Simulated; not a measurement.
# ClHMoO₃: single points with varied inputs

How do the results and run time of ClHMoO₃ respond when the settings are drawn wide?

Program: an electronic-structure code, Gaussian basis. Level of theory: the settings change from run to run. These are calculated values, not measurements.

**1. The geometry**

An earlier PBE0-D4 in a triple-zeta def2 set relaxation fixed the geometry. Mo takes a core potential in def2 sets; no spin-orbit term is included.

SMILES `[O]=[Mo](=[O])([OH])[Cl]`, 6 atoms, charge 0, spin multiplicity 1.

Atoms are counted from 1 here; the program's logs count them from 0.

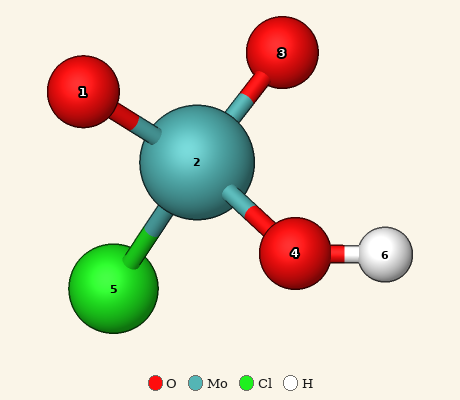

The geometry (oxygen red, molybdenum teal, chlorine green, hydrogen white); atoms are numbered from 1 in the order of the file.

As a file:

```mol
ClHMoO3
  3D, bonds by distance, orders not assigned

  6  5  0  0  0  0  0  0  0  0999 V2000
    1.2788   -1.0413    1.0555 O   0  0
    0.3019   -0.2938   -0.0723 Mo  0  0
   -0.6471   -1.4648   -0.7895 O   0  0
   -0.7647    0.9644    0.7874 O   0  0
    1.5780    0.6904   -1.6488 Cl  0  0
   -1.7047    1.0811    0.6216 H   0  0
  1  2  8  0
  2  3  8  0
  2  4  8  0
  2  5  8  0
  4  6  8  0
M  END
```

**2. wB97X-V/cc-pVTZ-DK**

Contents of in.yaml:

```yaml
crystal:
  periodic: [false, false, false]
  atoms:
    - {symbol: O, position_ang: [1.278837, -1.041280, 1.055464]}
    - {symbol: Mo, position_ang: [0.301851, -0.293822, -0.072322]}
    - {symbol: O, position_ang: [-0.647082, -1.464848, -0.789512]}
    - {symbol: O, position_ang: [-0.764708, 0.964392, 0.787420]}
    - {symbol: Cl, position_ang: [1.578013, 0.690367, -1.648794]}
    - {symbol: H, position_ang: [-1.704711, 1.081091, 0.621644]}
basis:
  gaussian: {orbitals: cc-pVTZ-DK}
hamiltonian: {xc: {name: wB97X-V}}
```

Command:

```bash
dft run in.yaml --threads 4 --pin off --events-out ev --progress --plain --max-ram 10444MiB
```

Standard output:

```text
Functional definition: wB97X-V
  name "wB97X-V"
  cite "Mardirossian & Head-Gordon, Phys. Chem. Chem. Phys. 16, 9904 (2014) doi:10.1039/C3CP54374A"
  cite "Becke, J. Chem. Phys. 107, 8554 (1997) doi:10.1063/1.475007"
  cite "Vydrov & Van Voorhis, J. Chem. Phys. 133, 244103 (2010) doi:10.1063/1.3521275"
  parameter omega = 0.3/bohr
  parameter cx = 0.167
  parameter cx1 = 0.603
  parameter cx2 = 1.194
  parameter css0 = 0.556
  parameter css1 = -0.257
  parameter cos0 = 1.219
  parameter cos1 = -1.850
  parameter b = 6.0
  parameter c = 0.01
  exchange = spin_sum(e_x_unif_sr(omega)*poly(b97_u_x, 1 - cx, cx1, cx2)) + cx*exact_x_sr(omega) + exact_x_lr(omega)
  correlation = spin_sum(e_c_pw_same_spin*poly(b97_u_same, css0, css1))
      + integral(e_c_pw_opposite_spin*poly(b97_u_opposite, cos0, cos1)) + vv10(b, c)
1513 factors; their error is unknown
242 factors; integrals over basis functions are off by at most 1.9e-5 eV
mean field evaluation 1: about -128865.8348 eV, gradient 1.0e2 eV
mean field evaluation 2: about -128760.8715 eV, gradient 2.9e2 eV
mean field evaluation 4: about -128881.8431 eV, gradient 1.6e1 eV
mean field evaluation 8: about -128882.2365 eV, gradient 2.0e-1 eV
mean field evaluation 16: about -128882.5047 eV, gradient 8.6e-4 eV
mean field -128882.50474875 eV, -4736.3446898172 hartree, gradient 5.6e-5 eV, S^2 0.000000; 0 other end points of the search recorded, 0 dependent functions left out
reference -128882.50474536 eV, -4736.3446896927 hartree; 42, 42 occupied and 173, 173 virtual orbitals, 1513 factors
Total energy: -128882.50474536 eV, -4736.3446896927 hartree
Relativity: scalar
```

Wall time 11 s (4 threads of Arm Neoverse V1, shared host); peak memory 0.75 GiB.

**3. B3LYP/def2-TZVPD**

Set apart from the defaults: the search for lower states set to full.

Changes to in.yaml since step 2:

```diff
@@ -10,3 +10,5 @@
 basis:
-  gaussian: {orbitals: cc-pVTZ-DK}
-hamiltonian: {xc: {name: wB97X-V}}
+  gaussian: {orbitals: def2-TZVPD}
+hamiltonian: {xc: {name: B3LYP}}
+scf: {lower_state_search: full}
+output: {forces: true}
```

The command is unchanged.

Standard output, cut to the lines that bear on the results:

```text
Functional definition: B3LYP
  name "B3LYP"
  cite "Stephens, Devlin, Chabalowski & Frisch, J. Phys. Chem. 98, 11623 (1994) doi:10.1021/j100096a001"
  cite "Becke, Phys. Rev. A 38, 3098 (1988) doi:10.1103/PhysRevA.38.3098"
  cite "Lee, Yang & Parr, Phys. Rev. B 37, 785 (1988) doi:10.1103/PhysRevB.37.785"
  cite "Vosko, Wilk & Nusair, Can. J. Phys. 58, 1200 (1980) doi:10.1139/p80-159"
[...]
1270 factors; their error is unknown
[...]
mean field -20545.31872718 eV, -755.0265371067 hartree, gradient 6.9e-6 eV, S^2 0.000000; 3 other end points of the search recorded, 0 dependent functions left out
[...]
reference -20545.31904108 eV, -755.0265486423 hartree; 28, 28 occupied and 187, 187 virtual orbitals, 1270 factors
Total energy: -20545.31904108 eV, -755.0265486423 hartree
Atom 0 at     1.278837    -1.041280     1.055464 Å, force     0.530590    -0.385917     0.612726 eV/Å
Atom 1 at     0.301851    -0.293822    -0.072322 Å, force     0.054661     0.441217    -0.198890 eV/Å
Atom 2 at    -0.647082    -1.464848    -0.789512 Å, force    -0.500678    -0.612830    -0.382380 eV/Å
Atom 3 at    -0.764708     0.964392     0.787420 Å, force    -0.154493     0.328064     0.262359 eV/Å
Atom 4 at     1.578013     0.690367    -1.648794 Å, force     0.237963     0.184092    -0.285837 eV/Å
Atom 5 at    -1.704711     1.081091     0.621644 Å, force    -0.168042     0.045374    -0.007979 eV/Å
Dipole moment:    -0.415831     0.381960    -0.029277 e Å
```

Wall time 11 s (4 threads of Arm Neoverse V1, shared host); peak memory 0.77 GiB.

Largest force 0.898 eV/Å, dipole 2.72 D.

**4. B97M-V/def2-TZVP**

Changes to in.yaml since step 3:

```diff
@@ -10,5 +10,4 @@
 basis:
-  gaussian: {orbitals: def2-TZVPD}
-hamiltonian: {xc: {name: B3LYP}}
-scf: {lower_state_search: full}
+  gaussian: {orbitals: def2-TZVP}
+hamiltonian: {xc: {name: B97M-V}}
 output: {forces: true}
```

Same command.

Standard output, cut to the lines that bear on the results:

```text
Functional definition: B97M-V
  name "B97M-V"
  cite "Mardirossian & Head-Gordon, J. Chem. Phys. 142, 074111 (2015) doi:10.1063/1.4907719"
  cite "Becke, J. Chem. Phys. 107, 8554 (1997) doi:10.1063/1.475007"
  cite "Vydrov & Van Voorhis, J. Chem. Phys. 133, 244103 (2010) doi:10.1063/1.3521275"
  # Of w^i u^j: cxij and so on, Table III.
[...]
  gx(w, u) = cx00 + cx01*u + cx02*u^2 + (cx10 + cx11*u)*w
  gss(w, u) = css00 + css02*u^2 + css10*w + (css32*w^3 + css42*w^4)*u^2
  gos(w, u) = cos00 + cos01*u + cos03*u^3 + cos10*w + cos32*w^3*u^2
[...]
      + integral(e_c_pw_mod_opposite_spin*gos(b97_w_opposite, b97_u_opposite)) + vv10(b, c)
1061 factors; their error is unknown
[...]
mean field -20539.57284450 eV, -754.8153798130 hartree, gradient 1.6e-5 eV, S^2 0.000000; 0 other end points of the search recorded, 0 dependent functions left out
[...]
reference -20539.57292640 eV, -754.8153828225 hartree; 28, 28 occupied and 148, 148 virtual orbitals, 1061 factors
Total energy: -20539.57292640 eV, -754.8153828225 hartree
Atom 0 at     1.278837    -1.041280     1.055464 Å, force     0.356361    -0.266800     0.434483 eV/Å
Atom 1 at     0.301851    -0.293822    -0.072322 Å, force     0.017236     0.382307    -0.191125 eV/Å
Atom 2 at    -0.647082    -1.464848    -0.789512 Å, force    -0.339579    -0.425747    -0.254823 eV/Å
Atom 3 at    -0.764708     0.964392     0.787420 Å, force    -0.249321     0.228438     0.154140 eV/Å
Atom 4 at     1.578013     0.690367    -1.648794 Å, force     0.118147     0.101101    -0.144978 eV/Å
Atom 5 at    -1.704711     1.081091     0.621644 Å, force     0.097156    -0.019300     0.002304 eV/Å
Dipole moment:    -0.440292     0.378595    -0.020561 e Å
```

Run time: 7 s. Hardware: 4 threads of Arm Neoverse V1, shared host; peak memory 0.31 GiB.

Largest force 0.622 eV/Å, dipole 2.79 D.

**5. wB97X/ANO-RCC-VTZP**

Changes to in.yaml since step 4:

```diff
@@ -10,4 +10,4 @@
 basis:
-  gaussian: {orbitals: def2-TZVP}
-hamiltonian: {xc: {name: B97M-V}}
+  gaussian: {orbitals: ANO-RCC-VTZP}
+hamiltonian: {xc: {name: wB97X}}
 output: {forces: true}
```

The command is unchanged.

Standard output, cut to the lines that bear on the results:

```text
Functional definition: wB97X
  name "wB97X"
  cite "Chai & Head-Gordon, J. Chem. Phys. 128, 084106 (2008) doi:10.1063/1.2834918"
  cite "Becke, J. Chem. Phys. 107, 8554 (1997) doi:10.1063/1.475007"
[...]
  # The coefficients of nought are those of the uniform gas.
[...]
      + exact_x_lr(omega)
[...]
      + integral(e_c_pw_opposite_spin*poly(b97_u_opposite, 1, cos1, cos2, cos3, cos4))
1714 factors; their error is unknown
312 factors; integrals over basis functions are off by at most 3.1e-6 eV
[...]
mean field -128895.25759390 eV, -4736.8133482322 hartree, gradient 7.1e-5 eV, S^2 0.000000; 0 other end points of the search recorded, 0 dependent functions left out
[...]
reference -128895.25753497 eV, -4736.8133460665 hartree; 42, 42 occupied and 164, 164 virtual orbitals, 1714 factors
Total energy: -128895.25753497 eV, -4736.8133460665 hartree
Relativity: scalar
Atom 0 at     1.278837    -1.041280     1.055464 Å, force    -0.423292     0.346719    -0.489625 eV/Å
Atom 1 at     0.301851    -0.293822    -0.072322 Å, force     0.014873    -1.015024     0.256799 eV/Å
Atom 2 at    -0.647082    -1.464848    -0.789512 Å, force     0.397140     0.505472     0.297107 eV/Å
Atom 3 at    -0.764708     0.964392     0.787420 Å, force    -0.202635     0.066888    -0.011933 eV/Å
Atom 4 at     1.578013     0.690367    -1.648794 Å, force     0.073555     0.081189    -0.095179 eV/Å
Atom 5 at    -1.704711     1.081091     0.621644 Å, force     0.140360     0.014755     0.042832 eV/Å
Dipole moment:    -0.431460     0.364453    -0.018368 e Å
```

Run time: 20 s. Hardware: 4 threads of Arm Neoverse V1, shared host; peak memory 1.1 GiB.

Largest force 1.047 eV/Å, dipole 2.71 D.

**6. rPW86-PBE/def2-mTZVPP**

Options: charge +1, multiplicity 2, restricted open-shell orbitals, D3(BJ) dispersion, high accuracy, the search for lower states set to full.

Changes to in.yaml since step 5:

```diff
@@ -10,4 +10,8 @@
 basis:
-  gaussian: {orbitals: ANO-RCC-VTZP}
-hamiltonian: {xc: {name: wB97X}}
+  gaussian: {orbitals: def2-mTZVPP}
+total_charge: 1
+magnetization: {spin_polarized: false, initial_magnetization: 1}
+hamiltonian: {xc: {name: rPW86-PBE}, dispersion: d3bj}
+accuracy: high
+scf: {lower_state_search: full}
 output: {forces: true}
```

The command is unchanged.

Standard output, cut to the lines that bear on the results:

```text
Functional definition: rPW86-PBE
  name "rPW86-PBE"
  cite "Murray, Lee & Langreth, J. Chem. Theory Comput. 5, 2754 (2009) doi:10.1021/ct900365q"
  cite "Perdew, Burke & Ernzerhof, Phys. Rev. Lett. 77, 3865 (1996) doi:10.1103/PhysRevLett.77.3865"
  parent pbe
[...]
2638 factors; integrals over basis functions are off by at most 6.7e-9 eV
[...]
mean field -20557.79461155 eV, -755.4850174009 hartree, gradient 6.1e-8 eV, S^2 0.750000; 17 other end points of the search recorded, 0 dependent functions left out
[...]
reference -20557.79463059 eV, -755.4850181007 hartree; 28, 27 occupied and 109, 110 virtual orbitals, 2638 factors
Total energy: -20557.95735980 eV, -755.4909982885 hartree
Atom 0 at     1.278837    -1.041280     1.055464 Å, force     2.469034    -2.044181     2.863651 eV/Å
Atom 1 at     0.301851    -0.293822    -0.072322 Å, force    -0.807487     4.070242    -0.845825 eV/Å
Atom 2 at    -0.647082    -1.464848    -0.789512 Å, force    -1.907007    -2.759586    -1.611653 eV/Å
Atom 3 at    -0.764708     0.964392     0.787420 Å, force     0.734252     0.143813     0.351341 eV/Å
Atom 4 at     1.578013     0.690367    -1.648794 Å, force     0.564368     0.345473    -0.703514 eV/Å
Atom 5 at    -1.704711     1.081091     0.621644 Å, force    -1.053161     0.244238    -0.053999 eV/Å
Dipole moment:    -0.313182     0.309304    -0.114429 e Å
```

Wall time 78 s (4 threads of Arm Neoverse V1, shared host); peak memory 0.98 GiB.

Largest force 4.298 eV/Å.

(Continued in part 2 of 2.)
